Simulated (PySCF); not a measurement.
# One shape, several levels: P2H4 (diphosphine)

Wanted: a comparison of 6 runs (B2PLYP/STO-6G, M06-2X/STO-6G, wB97X-V/STO-6G, CCSDT(Q)/STO-6G, NEVPT2(2,2)/STO-6G, QCISD(T)/STO-6G) of P2H4 (diphosphine). The job is set up through a Python script.

The results are computed with PySCF 2.14.0.

6 further runs of the same task are left out: 6 set aside as unsound or not needed.

**1. Starting point**

The species is P2H4 (6 atoms), meant as a singlet with charge 0. As SMILES, `PP`. The shape is that of a PBE0-D4/def2-TZVP optimisation. This is one conformer, not always the lowest.

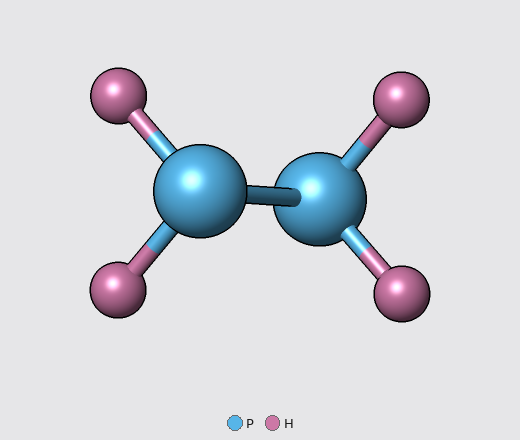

The structure, seen from a chosen angle (phosphorus blue, hydrogen pink).

**2. The energy at B2PLYP/STO-6G (run 1)**

run.py

```python
from pyscf import gto, dft, mp

molecule = gto.M(
    atom='''
P      0.365100    -1.048800    -0.082300
P     -0.365200     1.049100     0.078100
H     -0.497000    -1.521600     0.945000
H     -0.572100    -1.392900    -1.094900
H      0.502800     1.524600    -0.942900
H      0.566400     1.389600     1.097000
''',
    spin=0,
    basis='sto-6g',
    verbose=3,
    max_memory=1860,
)

myscf = dft.RKS(molecule, xc='0.53*HF + 0.47*B88, 0.73*LYP')
myscf.conv_tol = 1e-10
myscf.grids.level = 5
myscf.kernel()
if not myscf.converged:
    myscf = myscf.newton().run(myscf.mo_coeff, myscf.mo_occ)

pt = mp.MP2(myscf, frozen=10).run()
energy = myscf.e_tot + 0.27 * pt.e_corr
print('PT2 part  %.8f' % (0.27 * pt.e_corr))
print('E(%s) = %.9f' % ('B2PLYP', energy))
```

Started as:

```console
$ OMP_NUM_THREADS=1 python run.py
```

What it wrote:

```text
converged SCF energy = -682.295502190012
E(RMP2) = -682.396176832542  E_corr = -0.100674642529863
E(SCS-RMP2) = -682.412740233557  E_corr = -0.11723804354506
PT2 part  -0.02718215
E(B2PLYP) = -682.322684343
```

Run time: 3.9 s. Hardware: 1 thread of Arm Neoverse V1, shared host; peak memory 0.21 GiB.

**3. A single-point energy at M06-2X/STO-6G (run 2)**

input.py

```python
from pyscf import gto, dft

mol = gto.Mole()
mol.atom = [
    ('P', (0.365100, -1.048800, -0.082300)),
    ('P', (-0.365200, 1.049100, 0.078100)),
    ('H', (-0.497000, -1.521600, 0.945000)),
    ('H', (-0.572100, -1.392900, -1.094900)),
    ('H', (0.502800, 1.524600, -0.942900)),
    ('H', (0.566400, 1.389600, 1.097000)),
]
mol.max_memory = 1860
mol.basis = 'sto-6g'
mol.spin = 0
mol.verbose = 4
mol.build()

mf = dft.RKS(mol)
mf.xc = 'm06-2x'
mf.grids.level = 5
mf.conv_tol = 1e-10
mf.kernel()
if not mf.converged:
    mf = mf.newton().run(mf.mo_coeff, mf.mo_occ)

e_final = mf.e_tot
print('E = %.10f Eh' % e_final)
```

Started as:

```console
$ OMP_NUM_THREADS=1 python input.py
```

What it wrote:

```text
PySCF version 2.14.0

[INPUT] num. atoms = 6
[INPUT] num. electrons = 34
[INPUT] charge = 0
[INPUT] spin (= nelec alpha-beta = 2S) = 0
[INPUT] symmetry False subgroup None
[INPUT] Mole.unit = angstrom
[INPUT] Symbol           X                Y                Z      unit          X                Y                Z       unit  Magmom
[INPUT]  1 P      0.365100000000  -1.048800000000  -0.082300000000 AA    0.689939008079  -1.981944759444  -0.155524460052 Bohr   0.0
[INPUT]  2 P     -0.365200000000   1.049100000000   0.078100000000 AA   -0.690127980691   1.982511677281   0.147587610329 Bohr   0.0
[INPUT]  3 H     -0.497000000000  -1.521600000000   0.945000000000 AA   -0.939193883909  -2.875407271138   1.785791187714 Bohr   0.0
[INPUT]  4 H     -0.572100000000  -1.392900000000  -1.094900000000 AA   -1.081112315864  -2.632199518907  -2.069061133786 Bohr   0.0
[INPUT]  5 H      0.502800000000   1.524600000000  -0.942900000000 AA    0.950154295431   2.881076449512  -1.781822762852 Bohr   0.0
[INPUT]  6 H      0.566400000000   1.389600000000   1.097000000000 AA    1.070340876954   2.625963422696   2.073029558648 Bohr   0.0

nuclear repulsion = 88.6190539750159
number of shells = 14
number of NR pGTOs = 132
number of NR cGTOs = 22
basis = sto-6g
ecp = {}

******** <class 'pyscf.dft.rks.RKS'> ********
method = RKS
initial guess = minao
damping factor = 0
level_shift factor = 0
DIIS = <class 'pyscf.scf.diis.CDIIS'>
diis_start_cycle = 1
diis_space = 8
diis_damp = 0
SCF conv_tol = 1e-10
SCF conv_tol_grad = None
SCF max_cycles = 50
direct_scf = True
direct_scf_tol = 1e-13
XC library pyscf.dft.libxc version 7.0.0
    S. Lehtola, C. Steigemann, M. J.T. Oliveira, and M. A.L. Marques.,  SoftwareX 7, 1–5 (2018)
XC functionals = m06-2x
    Y. Zhao and D. G. Truhlar.,  Theor. Chem. Acc. 120, 215 (2008)
    Y. Zhao and D. G. Truhlar.,  Theor. Chem. Acc. 120, 215 (2008)
radial grids:
    Treutler-Ahlrichs [JCP 102, 346 (1995); DOI:10.1063/1.469408] (M4) radial grids

becke partition: Becke, JCP 88, 2547 (1988); DOI:10.1063/1.454033
pruning grids: <function nwchem_prune>
grids dens level: 5
symmetrized grids: False
atomic radii adjust function: <function treutler_atomic_radii_adjust>
small_rho_cutoff = 0
Set gradient conv threshold to 1e-05
Initial guess from minao.
tot grids = 181336
init E= -682.161202882225
  HOMO = -0.225894848296605  LUMO = 0.103428590843327  gap/eV = 8.96135
cycle= 1 E= -682.564275850423  delta_E= -0.403  |g|= 0.0933  |ddm|=  2.7
  HOMO = -0.165195148040335  LUMO = 0.231070030955744  gap/eV = 10.78292
cycle= 2 E= -682.56844946469  delta_E= -0.00417  |g|= 0.0278  |ddm|= 0.235
  HOMO = -0.178597830575589  LUMO = 0.217129179015082  gap/eV = 10.76828
cycle= 3 E= -682.568783790775  delta_E= -0.000334  |g|= 0.00363  |ddm|= 0.059
  HOMO = -0.17748241957535  LUMO = 0.219259954543177  gap/eV = 10.79591
cycle= 4 E= -682.568790917504  delta_E= -7.13e-06  |g|= 0.000264  |ddm|= 0.00811
  HOMO = -0.177541306666812  LUMO = 0.219197114267596  gap/eV = 10.79580
cycle= 5 E= -682.568790977311  delta_E= -5.98e-08  |g|= 3.44e-05  |ddm|= 0.00107
  HOMO = -0.177540144763035  LUMO = 0.219201334214604  gap/eV = 10.79589
cycle= 6 E= -682.568790978552  delta_E= -1.24e-09  |g|= 2.13e-06  |ddm|= 0.000181
  HOMO = -0.177540343407017  LUMO = 0.219201162971188  gap/eV = 10.79589
cycle= 7 E= -682.568790978558  delta_E= -5.8e-12  |g|= 3.72e-07  |ddm|= 1.07e-05
  HOMO = -0.177540346958014  LUMO = 0.219201160317472  gap/eV = 10.79589
Extra cycle  E= -682.568790978556  delta_E= 2.05e-12  |g|= 2.54e-07  |ddm|= 1.22e-06
converged SCF energy = -682.568790978556
E = -682.5687909786 Eh
```

Run time: 4.8 s. Hardware: 1 thread of Arm Neoverse V1, shared host; peak memory 0.21 GiB.

Runs 3 to 5 aren't shown in full; the table further down has their settings and results.

**4. The energy at QCISD(T)/STO-6G (run 6)**

job.py

```python
from pyscf import gto, scf, cc

molecule = gto.M(
    atom=[
    ('P', (0.365100, -1.048800, -0.082300)),
    ('P', (-0.365200, 1.049100, 0.078100)),
    ('H', (-0.497000, -1.521600, 0.945000)),
    ('H', (-0.572100, -1.392900, -1.094900)),
    ('H', (0.502800, 1.524600, -0.942900)),
    ('H', (0.566400, 1.389600, 1.097000)),
],
    verbose=3,
    spin=0,
    charge=0,
    max_memory=1860,
    basis='sto-6g',
)

calc0 = scf.RHF(molecule)
calc0.conv_tol = 1e-10
calc0.kernel()
if not calc0.converged:
    calc0 = calc0.newton().run(calc0.mo_coeff, calc0.mo_occ)

mycc = cc.QCISD(calc0, frozen=10)
mycc.kernel()
e_t = mycc.qcisd_t()
e_tot = mycc.e_tot + e_t
print('E(%s) = %.9f' % ('QCISD(T)', e_tot))
```

Started as:

```console
$ OMP_NUM_THREADS=1 python job.py
```

What it wrote:

```text
converged SCF energy = -681.394327245356
E(QCISD) = -681.5063690797424  E_corr = -0.112041834386019
QCISD(T) correction = -0.000436103780992936
E(QCISD(T)) = -681.506805184
```

Wall time 1.2 s (1 thread of Arm Neoverse V1, shared host); peak memory 0.1 GiB.

**5. Overview of the runs**

```csv
run,level,frozen core orbitals,nlc grid,energy (Eh),dipole moment (D) of the reference,HOMO energy (eV),LUMO energy (eV),wall time
1,B2PLYP/STO-6G,10,–,-682.322684,0.00,-4.78,6.73,3.9 s
2,M06-2X/STO-6G,–,–,-682.568791,0.00,-4.83,5.96,4.8 s
3,wB97X-V/STO-6G,–,1,-682.554477,0.00,-6.05,7.46,24 s
4,CCSDT(Q)/STO-6G,10,–,-681.506960,0.00,-6.55,9.58,2 s
5,"NEVPT2(2,2)/STO-6G",–,–,-681.480168,0.00,-6.55,9.58,1.5 s
6,QCISD(T)/STO-6G,10,–,-681.506805,0.00,-6.55,9.58,1.2 s
```

**6. What came out**

| quantity | value |
| --- | --- |
| run 6: total energy | -681.50681 Eh |
| run 6: dipole moment (Hartree–Fock density) | 0.00 D |
| run 6: HOMO energy (Hartree–Fock orbitals) | -6.55 eV |
| run 6: LUMO energy (Hartree–Fock orbitals) | 9.58 eV |
| run 6: HOMO–LUMO gap (Hartree–Fock orbitals) | 16.13 eV |
| run 6: correlation energy (10 core orbitals frozen) | -112.5 mEh |
| run 6: (T) correction | -0.44 mEh |
| run 6: T1 diagnostic | 0.007 |

Over runs 1, 2, 3 the HOMO–LUMO gap runs from 10.80 eV (M06-2X/STO-6G) to 13.51 eV (wB97X-V/STO-6G). Totals of different functionals can't be ranked against each other. In runs 1, 2, 3, 4, 5, 6 the basis is minimal, so the values are rough. All runs together took 37 s, the longest 24 s.
